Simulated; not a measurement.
# Magnetic order in a calculation of GdTe

GdTe, hexagonal, space group P6̄m2 (No. 187). Collinear spins, LDA+U. Arrows show the moments; their direction in space is only a way to draw them. Other atoms are drawn small. Thin lines mark a cell that repeats in the calculation.

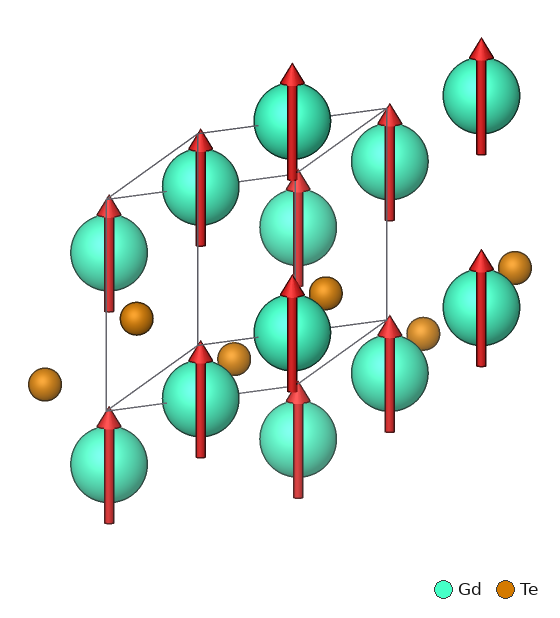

The Gd atoms carry 7.35 μB each, as the program attributes them to the atoms. The cell that ran holds one such atom, so the moments of all Gd atoms are parallel by construction. One run doesn't tell whether another order has a lower energy.

The run (SCF and magnetic anisotropy, from a saved state, LDA+U, spin-polarised, GdTe, 2 atoms, k-mesh 8×8×8, cutoff 420 eV) took 21 s on 4 threads of Arm Neoverse V2, shared host. The earlier runs whose files it reads are not counted.
